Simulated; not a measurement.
## HfPt: single-point calculation

- system: HfPt (P2/m, 2 atoms in the cell)
- method: DFT PBE, scalar-relativistic, plane waves, PAW, no spin polarisation

The structure derives from an entry of the Crystallography Open Database. It belongs to a series of runs on one base structure; here: band edges of the strained film's bulk. Figures and captions count atoms from 1; the log counts them from 0 in places.

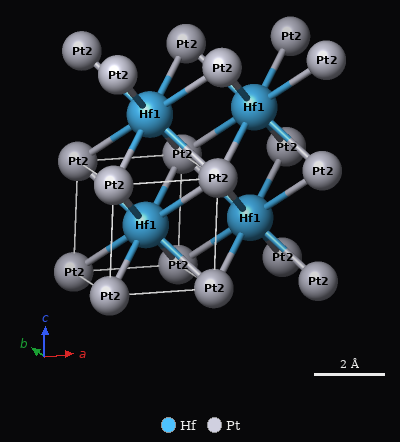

**Figure 1.** The structure as given in the input (ball-and-stick view of the reduced cell, repeated 2 × 1 × 2, seen slightly off an axis; atoms are numbered from 1 in the order of the input). An atom can appear more than once, as a periodic image.

### Input file
```yaml
crystal:
  lattice:
    - [3.1736664293, 0.0, 0.0]
    - [0.0, 4.4882346191, 0.0081983774]
    - [0.0, 2.2486879019, 2.5205693977]
  atoms:
    - { symbol: Hf, position: [0.5, 0.5, 0.0] }
    - { symbol: Pt, position: [0.0, 0.0, 0.0] }
basis:
  ecutwfc: 420
kpoints:
  mp_grid: { grid: [11, 8, 14] }
hamiltonian:
  xc: pbe
scf:
  occupations: { method: gaussian, width: 0.1 }
output:
  forces: true
  stress: true
  eigenvalues: true
```

Hardware: 2 threads of AMD EPYC (Zen 5), 32 GiB of memory available, shared host.

Run as:
```bash
dft run input.yaml --threads 2 --pin off --max-ram 5120MiB --backend cpu --events-out ev --progress --plain --runs-dir out
```

### What the program printed
```
Engine: dft, x86_64-unknown-linux-gnu
Pseudopotentials: kind: paw
Pseudopotential: Hf, paw, valence charge 26, recommended cutoff 420 eV (normal), Hf.paw
Pseudopotential: Pt, paw, valence charge 18, recommended cutoff 420 eV (normal), Pt.paw
Functional definition: PBE
  parameter kappa = 0.804
  parameter beta = 0.06672455060314922
  exchange = pbe_x(kappa = kappa, mu = beta*pi^2/3)
  correlation = pbe_c(beta = beta)
Crystal: 2 atoms, lattice volume = 35.845 Å³
Basis set: ecut = 420 eV, 691 PW (Γ), exchange–correlation on 48×60×48 points (8 copies of the dense FFT grid, shifted against one another)
Bands: 27, of which v1, the nominal top of the filled ones, is band 22 counted from 1 (21 counted from 0)
Symmetry: 4 space group operations
Space group: P2/m (ITA 10), of the structure as read, at distance tolerance 3.3e-5 Å
k-points: 348 of 1232
Non-local potential: Hf, projectors of the file, l = 0: 3, l = 1: 2, l = 2: 2, l = 3: 3
Non-local potential: Pt, projectors of the file, l = 0: 3, l = 1: 2, l = 2: 2, l = 3: 1
PAW form: soft (Blöchl's): semilocal exchange-correlation on the pseudo side does not see the compensation charge
PAW one-centre angular grid: Hf, 590 points (default); XC on 64 Gauss nodes
PAW one-centre angular grid: Pt, 590 points (default); XC on 64 Gauss nodes
Initial density: superposition of atomic densities (neutral atoms: chi_scale 0, normalization atom), corrected by the library's trained network
Initial wavefunctions: pseudopotential atomic-orbital guess
Functional: x = pbe(κ = 0.804, μ = 0.2195149727645171), c = pbe(β = 0.06672455060314922)
SCF iter   1: F=—  HF=-28246.154893 eV  |F-HF|=—  |Δ(HF+E_count)|=         —  Δρ=3.28e-3  dr2=2.59e-3  ethr=1.77e-3  ⟨swp⟩=5.2  Hψ=33550  notcnv=0
preconditioner: auto → Kerker (q_TF=auto, 2.823 Å⁻¹)  [metal: Δε(μ)=0.008 eV  Ē_g=15.320 eV  σ=0.100 eV  W_gap=0.05  n_scr=18 (ndim 8)  ℏωp=36.2 eV  f_vac=0.000  D(μ)=1.92/eV (n_scr^D=18)]
SCF iter   2: F=—  HF=-28246.155684 eV  |F-HF|=—  |Δ(HF+E_count)|=   7.91e-4  Δρ=1.97e-3  dr2=9.88e-4  ethr=5.88e-6  ⟨swp⟩=2.0  Hψ=14809  notcnv=0
SCF iter   3: F=—  HF=-28246.155651 eV  |F-HF|=—  |Δ(HF+E_count)|=   3.35e-5  Δρ=5.01e-4  dr2=1.09e-4  ethr=2.25e-6  ⟨swp⟩=2.0  Hψ=13528  notcnv=0
SCF iter   4: F=—  HF=-28246.155534 eV  |F-HF|=—  |Δ(HF+E_count)|=   1.17e-4  Δρ=2.38e-4  dr2=1.39e-5  ethr=2.47e-7  ⟨swp⟩=2.0  Hψ=16409  notcnv=0
SCF iter   5: F=—  HF=-28246.155526 eV  |F-HF|=—  |Δ(HF+E_count)|=   7.70e-6  Δρ=9.45e-5  dr2=2.41e-6  ethr=3.15e-8  ⟨swp⟩=2.0  Hψ=16556  notcnv=0
SCF iter   6: F=—  HF=-28246.155526 eV  |F-HF|=—  |Δ(HF+E_count)|=   6.57e-7  Δρ=2.86e-5  dr2=2.76e-7  ethr=5.48e-9  ⟨swp⟩=2.1  Hψ=13371  notcnv=0
SCF iter   7: F=-28246.155525 eV  HF=-28246.155525 eV  |F-HF|=1.49e-8  |Δ(HF+E_count)|=   7.06e-8  Δρ=6.42e-6  dr2=1.36e-8  ethr=2.27e-10  ⟨swp⟩=5.7  Hψ=36197  notcnv=0
SCF 1 converged in 7 iterations: F = -28246.155525 eV  dr2 = 1.36e-8
  greatest PAW one-centre occupation: 1.000 electrons in one spin orbital (limit 2), on the Pt atom at site 1 (counted from 0), in its partial waves of l = 0
SCF converged after 7 iterations
Free energy (F): -28246.155525 eV
Harris-Foulkes:  -28246.155525 eV  (|F-HF|=1.49e-8)
Internal energy: -28246.145797 eV  (E = F + TS)
E sigma→0 (E₀):  -28246.150661 eV
Entropy (-TS):   -0.009729 eV (-4.864 meV/atom)
Fermi energy:    22.822763 eV
--- Per-component energies (eV) ---
  E_band       = -53.420497
  E_kinetic    = 1063.837943
  E_local      = -6360.090751  (includes V_loc(G=0)·N_el)
  E_nonlocal   = -1045.339659
  E_hartree    = 2863.533631
  E_xc         = -563.753601
  E_vxc        = -571.515912  (∫ρ·V_xc dr)
  E_paw        = -16382.039888  (= ΣΔE_a)
  E_vpaw       = 1132.625717  (= ΣTr[D̂ρ^β])
  E_aug_tail   = 0.000188  (compensation charges beyond the density's cutoff)
  E_ewald      = -7822.293660
  E_smearing   = -0.009729  (= −TS)
  E_closure    = 0.000000  (closes the sum)
  Σ components = -28246.155525   (vs F -28246.155525, Δ=0.00e0)
--- Forces (eV/Å), atoms counted from 1 ---
  atom   1  Hf     0.00000000     0.00000000    -0.00000000
  atom   2  Pt     0.00000000     0.00000000     0.00000000
  max |Σ_I F_I| component: 5.68e-29 eV/Å
--- Stress (GPa, compression-positive) ---
        9.384714      -0.000000       0.000000
       -0.000000      14.652011       0.084434
        0.000000       0.084433      -0.056904
  P = ⅓ Tr σ = 7.9933 GPa (79.933 kbar)
--- Band table (eV; the first three rows and the last of 348) ---
  k-point 0: bands = ["-76.1053", "-39.6903", "-30.3980", "-30.3140", "-30.2495", "-8.3011", "-8.2441", "-8.1360", "10.3630", "10.3705", "10.3766", "10.3781", "10.3829", "10.3932", "10.3987", "13.5493", "16.8783", "16.9503", "19.0475", "19.0911", "20.0079", "23.7718", "24.3088", "27.1725", "27.2820", "28.2079", "29.0201"]
  k-point 1: bands = ["-76.1052", "-39.6894", "-30.3990", "-30.3137", "-30.2507", "-8.3103", "-8.2586", "-8.1345", "10.3628", "10.3704", "10.3770", "10.3775", "10.3815", "10.3926", "10.3991", "13.7229", "16.9350", "17.0720", "19.0070", "19.0567", "20.0245", "23.7288", "24.3191", "26.0883", "26.7068", "28.1861", "29.5330"]
  k-point 2: bands = ["-76.1051", "-39.6871", "-30.4019", "-30.3131", "-30.2540", "-8.3358", "-8.2976", "-8.1302", "10.3619", "10.3700", "10.3747", "10.3780", "10.3802", "10.3907", "10.4003", "14.2134", "17.0758", "17.4286", "18.8948", "18.9661", "20.0237", "23.6500", "24.3430", "24.4808", "25.9695", "28.1339", "29.2784"]
  k-point 347: bands = ["-76.1035", "-39.6621", "-30.4042", "-30.3659", "-30.2567", "-8.5219", "-8.4639", "-8.2154", "10.3518", "10.3596", "10.3789", "10.3841", "10.3857", "10.3951", "10.4092", "16.5420", "16.6039", "18.0782", "18.1271", "20.7863", "21.5325", "23.0054", "23.1910", "24.8444", "26.9265", "27.3495", "28.1800"]
```

### Results in brief

```json
{"quantity": "outcome", "value": "converged"}
{"quantity": "space group (tolerance 0.01 Å)", "value": "P2/m (10)"}
{"quantity": "electrons treated", "value": "44"}
{"quantity": "free energy", "value": "−28246.1555 eV"}
{"quantity": "Fermi energy", "value": "22.823 eV"}
{"quantity": "gap on the k-point mesh", "value": "none (metallic)"}
{"quantity": "pressure", "value": "7.99 GPa"}
{"quantity": "largest force (length of the vector)", "value": "under 0.001 eV/Å"}
{"quantity": "wall time", "value": "2.8 s (CPU time 5.3 s)"}
{"quantity": "peak memory", "value": "0.59 GiB"}
```

Spin–orbit coupling is left out, which matters for Hf and Pt.
